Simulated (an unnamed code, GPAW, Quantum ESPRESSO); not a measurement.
# Monolayer T-CdI2: surface electronic structure, part 5 of 7

Aim: the bands that angle-resolved photoemission would see on monolayer T-CdI2, and the vacuum level.

unnamed code, Quantum ESPRESSO 7.5 and GPAW 26.7.0; DFT, PBEsol, plane-wave PAW, default files, scalar-relativistic (the session's first sound run).

So far, gap on the k-mesh (eV): step 3 (relaxing the atoms, PBEsol) 2.55; step 4 (layer-resolved bands, DOS and potential, PBEsol) 2.55; step 5 (with spin–orbit coupling, PBEsol spin-orbit) 2.24; step 6 (Quantum ESPRESSO: self-consistent run) 2.53.

### 9. Quantum ESPRESSO: bands

Level of this step: DFT, PBEsol, plane waves, ultrasoft GBRV pseudopotentials, scalar-relativistic (Quantum ESPRESSO).

The bands are solved at chosen points on the fixed potential, and their plane-wave coefficients give each state's share by layer.

bands.in reads:

```
&control
  calculation = 'bands'
  prefix = 'pes'
  outdir = './tmp'
  pseudo_dir = './pp'
  verbosity = 'high'
/
&system
  ibrav = 0
  nat = 3
  ntyp = 2
  ecutwfc = 40.0
  ecutrho = 200.0
  occupations = 'smearing'
  nbnd = 21
  smearing = 'fd'
  degauss = 0.00147
/
&electrons
  conv_thr = 3e-09
  mixing_beta = 0.3
  electron_maxstep = 120
  mixing_mode = 'local-TF'
  diago_full_acc = .true.
/
ATOMIC_SPECIES
I 126.9045 i_pbesol_v1.uspp.F.UPF
Cd 112.4140 cd_pbesol_v1.uspp.F.UPF
CELL_PARAMETERS angstrom
 4.295771197 0.000000000 0.000000000
 -2.147885599 3.720246985 0.000000000
 0.000000000 0.000000000 18.425956176
ATOMIC_POSITIONS crystal
I -0.000000000 0.000000000 0.590211778
Cd 0.333333333 0.666666667 0.500000000
I 0.666666667 0.333333333 0.409788222
K_POINTS crystal
48
 0.33333333 0.33333333 0.00000000 1
 0.31666667 0.31666667 0.00000000 1
 0.30000000 0.30000000 0.00000000 1
 0.28333333 0.28333333 0.00000000 1
 0.26666667 0.26666667 0.00000000 1
 0.25000000 0.25000000 0.00000000 1
 ! [... 40 more points ...]
 0.36666667 0.26666667 0.00000000 1
 0.35000000 0.30000000 0.00000000 1
```

Command:

```
OMP_NUM_THREADS=1 mpirun -n 8 pw.x -nk 8 -in bands.in > bands.out
```

The log of the run:

```text
[banner, memory and clock lines left out]
Program PWSCF v.7.5 starts

          URL

     Atomic positions and unit cell read from directory:
     ./tmp/pes.save/

     Message from routine setup:
     using ibrav=0 with symmetry is DISCOURAGED, use correct ibrav instead

     G-vector sticks info

     bravais-lattice index     =            0
     lattice parameter (alat)  =       8.1178  a.u.
     unit-cell volume          =    1987.1907 (a.u.)^3
     number of atoms/cell      =            3
     number of atomic types    =            2
     number of electrons       =        26.00
     number of Kohn-Sham states=           21
     kinetic-energy cutoff     =      40.0000  Ry
     charge density cutoff     =     200.0000  Ry
     Exchange-correlation= SLA  PW   PSX  PSC
                           (   1   4  10   8   0   0   0)

     celldm(1)=   8.117831  celldm(2)=   0.000000  celldm(3)=   0.000000
     celldm(4)=   0.000000  celldm(5)=   0.000000  celldm(6)=   0.000000

     crystal axes: (cart. coord. in units of alat)
               a(1) = (   1.000000   0.000000   0.000000 )
               a(2) = (  -0.500000   0.866025   0.000000 )
               a(3) = (   0.000000   0.000000   4.289324 )

     reciprocal axes: (cart. coord. in units 2 pi/alat)
               b(1) = (  1.000000  0.577350 -0.000000 )
               b(2) = (  0.000000  1.154701  0.000000 )
               b(3) = (  0.000000 -0.000000  0.233137 )

     PseudoPot. # 1 for I  read from file:
     ./pp/i_pbesol_v1.uspp.F.UPF
     Pseudo is Ultrasoft + core correction, Zval =  7.0
     Generated by new atomic code, or converted to UPF format
     Using radial grid of  893 points,  6 beta functions with:
                l(1) =   0
                l(2) =   0
                l(3) =   1
                l(4) =   1
                l(5) =   2
                l(6) =   2
     Q(r) pseudized with  8 coefficients,  rinner =    1.500   1.500   1.500
                                                       1.500   1.500

     PseudoPot. # 2 for Cd read from file:
     ./pp/cd_pbesol_v1.uspp.F.UPF
     Pseudo is Ultrasoft + core correction, Zval = 12.0
     Generated by new atomic code, or converted to UPF format
     Using radial grid of  889 points,  6 beta functions with:
                l(1) =   0
                l(2) =   0
                l(3) =   1
                l(4) =   1
                l(5) =   2
                l(6) =   2
     Q(r) pseudized with  6 coefficients,  rinner =    1.000   1.000   1.000
                                                       1.000   1.000

     atomic species   valence    mass     pseudopotential
     I                 7.00   126.90450     I ( 1.00)
     Cd               12.00   112.41400     Cd( 1.00)

     12 Sym. Ops., with inversion, found ( 6 have fractional translation)

                                    s                        frac. trans.

      isym =  1     identity

 cryst.   s( 1) = (     1          0          0      )
                  (     0          1          0      )
                  (     0          0          1      )

 cart.    s( 1) = (  1.0000000  0.0000000  0.0000000 )
                  (  0.0000000  1.0000000  0.0000000 )
                  (  0.0000000  0.0000000  1.0000000 )

      isym =  2     180 deg rotation - cart. axis [1,0,0]

 cryst.   s( 2) = (     1          0          0      )    f =(  0.3333333 )
                  (    -1         -1          0      )       ( -0.3333333 )
                  (     0          0         -1      )       (  0.0000000 )

 cart.    s( 2) = (  1.0000000  0.0000000  0.0000000 )    f =(  0.5000000 )
                  (  0.0000000 -1.0000000  0.0000000 )       ( -0.2886751 )
                  (  0.0000000  0.0000000 -1.0000000 )       (  0.0000000 )

      isym =  3     120 deg rotation - cryst. axis [0,0,1]

 cryst.   s( 3) = (     0          1          0      )
                  (    -1         -1          0      )
                  (     0          0          1      )

 cart.    s( 3) = ( -0.5000000 -0.8660254  0.0000000 )
                  (  0.8660254 -0.5000000  0.0000000 )
                  (  0.0000000  0.0000000  1.0000000 )

      isym =  4     120 deg rotation - cryst. axis [0,0,-1]

 cryst.   s( 4) = (    -1         -1          0      )
                  (     1          0          0      )
                  (     0          0          1      )

 cart.    s( 4) = ( -0.5000000  0.8660254  0.0000000 )
                  ( -0.8660254 -0.5000000  0.0000000 )
                  (  0.0000000  0.0000000  1.0000000 )

      isym =  5     180 deg rotation - cryst. axis [0,1,0]

 cryst.   s( 5) = (    -1         -1          0      )    f =(  0.3333333 )
                  (     0          1          0      )       ( -0.3333333 )
                  (     0          0         -1      )       (  0.0000000 )

 cart.    s( 5) = ( -0.5000000 -0.8660254  0.0000000 )    f =(  0.5000000 )
                  ( -0.8660254  0.5000000  0.0000000 )       ( -0.2886751 )
                  (  0.0000000  0.0000000 -1.0000000 )       (  0.0000000 )

      isym =  6     180 deg rotation - cryst. axis [1,1,0]

 cryst.   s( 6) = (     0          1          0      )    f =(  0.3333333 )
                  (     1          0          0      )       ( -0.3333333 )
                  (     0          0         -1      )       (  0.0000000 )

 cart.    s( 6) = ( -0.5000000  0.8660254  0.0000000 )    f =(  0.5000000 )
                  (  0.8660254  0.5000000  0.0000000 )       ( -0.2886751 )
                  (  0.0000000  0.0000000 -1.0000000 )       (  0.0000000 )

      isym =  7     inversion

 cryst.   s( 7) = (    -1          0          0      )    f =(  0.3333333 )
                  (     0         -1          0      )       ( -0.3333333 )
                  (     0          0         -1      )       (  0.0000000 )

 cart.    s( 7) = ( -1.0000000 -0.0000000  0.0000000 )    f =(  0.5000000 )
                  (  0.0000000 -1.0000000  0.0000000 )       ( -0.2886751 )
                  (  0.0000000  0.0000000 -1.0000000 )       (  0.0000000 )

      isym =  8     inv. 180 deg rotation - cart. axis [1,0,0]

 cryst.   s( 8) = (    -1          0          0      )
                  (     1          1          0      )
                  (     0          0          1      )

 cart.    s( 8) = ( -1.0000000 -0.0000000  0.0000000 )
                  (  0.0000000  1.0000000  0.0000000 )
                  (  0.0000000  0.0000000  1.0000000 )

      isym =  9     inv. 120 deg rotation - cryst. axis [0,0,1]

 cryst.   s( 9) = (     0         -1          0      )    f =(  0.3333333 )
                  (     1          1          0      )       ( -0.3333333 )
[...]
k(    7) = (   0.2333333   0.4041452   0.0000000), wk =   0.0416667
        k(    8) = (   0.2166667   0.3752777   0.0000000), wk =   0.0416667
        k(    9) = (   0.2000000   0.3464102   0.0000000), wk =   0.0416667
        k(   10) = (   0.1833333   0.3175426   0.0000000), wk =   0.0416667
        k(   11) = (   0.1666667   0.2886751   0.0000000), wk =   0.0416667
        k(   12) = (   0.1500000   0.2598076   0.0000000), wk =   0.0416667
        k(   13) = (   0.1333333   0.2309401   0.0000000), wk =   0.0416667
        k(   14) = (   0.1166667   0.2020726   0.0000000), wk =   0.0416667
        k(   15) = (   0.1000000   0.1732051   0.0000000), wk =   0.0416667
        k(   16) = (   0.0833333   0.1443376   0.0000000), wk =   0.0416667
[...]
cryst. coord.
[...]
k(   41) = (   0.4666667   0.0666667   0.0000000), wk =   0.0416667
        k(   42) = (   0.4500000   0.1000000   0.0000000), wk =   0.0416667
        k(   43) = (   0.4333333   0.1333333   0.0000000), wk =   0.0416667
        k(   44) = (   0.4166667   0.1666667   0.0000000), wk =   0.0416667
        k(   45) = (   0.4000000   0.2000000   0.0000000), wk =   0.0416667
        k(   46) = (   0.3833333   0.2333333   0.0000000), wk =   0.0416667
        k(   47) = (   0.3666667   0.2666667   0.0000000), wk =   0.0416667
        k(   48) = (   0.3500000   0.3000000   0.0000000), wk =   0.0416667

     Dense  grid:    95065 G-vectors     FFT dimensions: (  45,  45, 160)

     Smooth grid:    67941 G-vectors     FFT dimensions: (  36,  36, 144)

     Check: negative core charge=   -0.000002

     The potential is recalculated from file :
     ./tmp/pes.save/charge-density

     negative rho (up, down):  1.929E-02 0.000E+00
     Starting wfcs are   17 randomized atomic wfcs +    4 random wfcs

     Band Structure Calculation
     Davidson diagonalization with overlap

     Computing kpt #:     1  of     6 on this pool

     Computing kpt #:     2  of     6 on this pool

     Computing kpt #:     3  of     6 on this pool

     Computing kpt #:     4  of     6 on this pool

     Computing kpt #:     5  of     6 on this pool

     Computing kpt #:     6  of     6 on this pool

     ethr =  1.15E-11,  avg # of iterations = 64.6

     End of band structure calculation

          k = 0.3333 0.5774 0.0000 (  8496 PWs)   bands (ev):

   -13.9841 -13.9841  -9.9316  -9.9316  -9.8649  -9.8498  -9.8498  -6.4134
    -5.0018  -5.0018  -4.6316  -3.1569  -3.1569   0.5726   3.6432   3.6432
     4.9918   5.1072   5.5656   5.6465   5.6465

          k = 0.3167 0.5485 0.0000 (  8496 PWs)   bands (ev):

   -13.9896 -13.9817  -9.9400  -9.9292  -9.8694  -9.8536  -9.8378  -6.4130
    -5.0233  -4.9935  -4.5909  -3.2051  -3.1084   0.5692   3.5824   3.6942
     4.9391   5.0689   5.5528   5.6235   5.6654

          k = 0.3000 0.5196 0.0000 (  8490 PWs)   bands (ev):

   -14.0010 -13.9802  -9.9540  -9.9304  -9.8767  -9.8505  -9.8256  -6.4090
    -5.0710  -4.9592  -4.4958  -3.2546  -3.0587   0.5633   3.5021   3.7486
     4.8250   4.9926   5.4932   5.5228   5.7041

          k = 0.2833 0.4907 0.0000 (  8486 PWs)   bands (ev):

   -14.0188 -13.9797  -9.9710  -9.9330  -9.8825  -9.8473  -9.8161  -6.3976
    -5.1110  -4.9047  -4.3770  -3.3014  -3.0123   0.5597   3.4170   3.7942
     4.6908   4.9080   5.3634   5.3795   5.7408

          k = 0.2667 0.4619 0.0000 (  8504 PWs)   bands (ev):

   -14.0433 -13.9803  -9.9883  -9.9361  -9.8874  -9.8455  -9.8115  -6.3758
    -5.1284  -4.8365  -4.2481  -3.3407  -2.9725   0.5616   3.3386   3.8174
     4.5551   4.8219   5.1855   5.2376   5.7183

          k = 0.2500 0.4330 0.0000 (  8476 PWs)   bands (ev):

   -14.0744 -13.9821 -10.0046  -9.9391  -9.8920  -9.8453  -9.8126  -6.3422
    -5.1171  -4.7607  -4.1150  -3.3672  -2.9420   0.5705   3.2741   3.8038
     4.4249   4.7342   4.9910   5.1211   5.5976

          k = 0.2333 0.4041 0.0000 (  8484 PWs)   bands (ev):

   -14.1116 -13.9851 -10.0191  -9.9419  -9.8966  -9.8471  -9.8195  -6.2968
    -5.0744  -4.6828  -3.9816  -3.3757  -2.9224   0.5869   3.2267   3.7437
     4.2996   4.6440   4.8050   5.0347   5.4242

          k = 0.2167 0.3753 0.0000 (  8484 PWs)   bands (ev):

   -14.1540 -13.9893 -10.0315  -9.9447  -9.9015  -9.8507  -9.8315  -6.2413
    -5.0000  -4.6060  -3.8507  -3.3623  -2.9145   0.6106   3.1957   3.6388
     4.1712   4.5435   4.6500   4.9811   5.2401

          k = 0.2000 0.3464 0.0000 (  8492 PWs)   bands (ev):

[...]
4.0303   4.4208   4.5443   4.9689   5.0640

          k = 0.1833 0.3175 0.0000 (  8484 PWs)   bands (ev):

[...]
3.8797   4.2776   4.4896   4.9067   4.9905

          k = 0.1667 0.2887 0.0000 (  8470 PWs)   bands (ev):

[...]
3.7360   4.1250   4.4642   4.7839   5.0142

          k = 0.1500 0.2598 0.0000 (  8466 PWs)   bands (ev):

[...]
3.6198   3.9728   4.4189   4.7309   4.9941

          k = 0.1333 0.2309 0.0000 (  8468 PWs)   bands (ev):

[...]
3.5417   3.8278   4.3187   4.7647   4.9171

          k = 0.1167 0.2021 0.0000 (  8458 PWs)   bands (ev):

[...]
3.4919   3.6948   4.1815   4.8092   4.8488

          k = 0.1000 0.1732 0.0000 (  8452 PWs)   bands (ev):

[...]
3.4542   3.5777   4.0258   4.6917   4.9538

          k = 0.0833 0.1443 0.0000 (  8459 PWs)   bands (ev):

[...]
3.4200   3.4806   3.8684   4.5748   5.0621

[...]
k = 0.4667 0.3464 0.0000 (  8518 PWs)   bands (ev):

[...]
3.8633   4.1688   5.5792   5.6008   5.9340

          k = 0.4500 0.3753 0.0000 (  8508 PWs)   bands (ev):

[...]
3.9121   4.0294   5.6132   5.6357   6.0428

          k = 0.4333 0.4041 0.0000 (  8508 PWs)   bands (ev):

[...]
3.9874   4.0120   5.6565   5.6702   6.1335

          k = 0.4167 0.4330 0.0000 (  8502 PWs)   bands (ev):

[...]
4.1004   4.1776   5.6981   5.7022   6.0666

          k = 0.4000 0.4619 0.0000 (  8476 PWs)   bands (ev):

   -14.0026 -13.9987  -9.9943  -9.9500  -9.8730  -9.8540  -9.7793  -6.4394
    -5.2774  -4.7247  -4.2816  -3.2196  -3.0253   0.4140   3.4261   3.6645
     4.2666   4.3850   5.7093   5.7356   5.9605

          k = 0.3833 0.4907 0.0000 (  8482 PWs)   bands (ev):

   -13.9947 -13.9940  -9.9740  -9.9410  -9.8715  -9.8583  -9.7974  -6.4269
    -5.1969  -4.8378  -4.3848  -3.2382  -3.0464   0.4933   3.5701   3.6100
     4.4871   4.6219   5.6948   5.7264   5.8408

          k = 0.3667 0.5196 0.0000 (  8498 PWs)   bands (ev):

   -13.9908 -13.9874  -9.9549  -9.9337  -9.8695  -9.8603  -9.8165  -6.4183
    -5.1132  -4.9242  -4.4956  -3.2289  -3.0759   0.5427   3.5923   3.6482
     4.7273   4.8611   5.6493   5.6602   5.7558

          k = 0.3500 0.5485 0.0000 (  8494 PWs)   bands (ev):

   -13.9872 -13.9837  -9.9399  -9.9299  -9.8669  -9.8579  -9.8351  -6.4142
    -5.0387  -4.9793  -4.5906  -3.1992  -3.1132   0.5666   3.6060   3.6693
     4.9206   5.0451   5.5792   5.6370   5.6866

     XML data file, pseudopotentials, collected wavefunctions

```

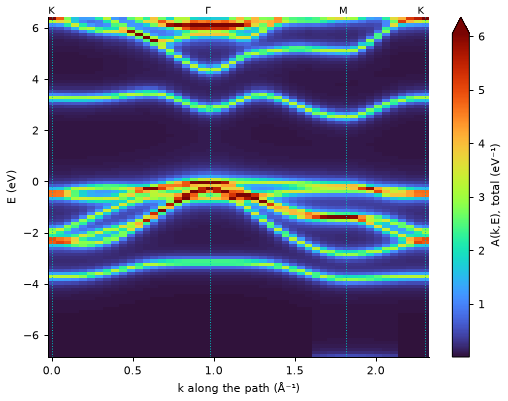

A(k,E), total over k along the path and E. Zero: valence-band maximum.

Peaks of A(k,E) at the labelled points: for each region the eleven nearest the zero at most, each over 6 % of that point's highest, and the highest may be left out; weight and spread sum the levels within three half widths or 0.3 eV, so near peaks share levels. Peaks of the spectral function, the first 40 of 62 rows:

```csv
point,weight on,E (eV),A (1/eV),weight near the peak,rms spread of levels (eV)
K,total,-3.72,3.225,1,0
K,total,-2.32,6.581,2,0
K,total,-1.94,3.649,1,0
K,total,-0.46,6.363,2,0
K,total,3.26,3.198,1,0
K,total,6.34,6.331,2,0
K,top,-3.72,0.722,0.223,0
K,top,-2.32,1.929,0.581,0
K,top,-1.94,1.316,0.371,0
K,top,-0.46,2.102,0.661,0
K,top,3.26,0.86,0.269,0
K,top,6.34,1.597,0.504,0
K,middle,-3.72,1.221,0.381,0
K,middle,-2.32,1.828,0.567,0
K,middle,-1.96,0.446,0.097,0
K,middle,-0.46,1.303,0.409,0
K,middle,3.26,1.217,0.381,0
K,middle,6.34,2.6,0.822,0
Γ,total,-3.18,3.182,1,0
Γ,total,-0.68,3.792,1,0
Γ,total,-0.32,7.225,2,0
Γ,total,-0.02,7.062,2,0
Γ,total,2.86,3.199,1,0
Γ,total,4.36,3.258,1,0
Γ,total,5.78,4.09,2,0.12
Γ,total,6.14,7.625,3,0.072
Γ,top,-3.18,0.776,0.243,0
Γ,top,-0.66,1.137,0.29,0
Γ,top,-0.32,2.5,0.694,0
Γ,top,-0.02,2.517,0.717,0
Γ,top,2.86,0.685,0.213,0
Γ,top,4.36,0.874,0.269,0
Γ,top,5.78,0.744,0.482,0.113
Γ,top,6.02,1.45,0.809,0.143
Γ,top,6.14,1.428,0.651,0.076
Γ,middle,-3.18,1.384,0.437,0
Γ,middle,-0.68,0.971,0.278,0
Γ,middle,-0.32,1.065,0.287,0
Γ,middle,-0.02,0.957,0.265,0
Γ,middle,2.86,1.238,0.389,0
```

Levels are drawn here with a half width of 0.1 eV, so heights of A(k,E) don't compare between steps with other widths.

(Part 5 of 7 ends here.)

[Logs are printed without paths, hosts, clocks, repeated set-up lines and the standing remarks that a program may print on its own settings, such as how far it seeks lower states.]

[Hosts, paths, dates, database ids (printed as entryN), source tags and the programs' standing remarks are cut or masked in the printed files.]

[Maps of the electrostatic potential energy from the unnamed code leave out the sawtooth potential of an applied field or a dipole correction, so their vacuum need not be flat; work functions include it.]
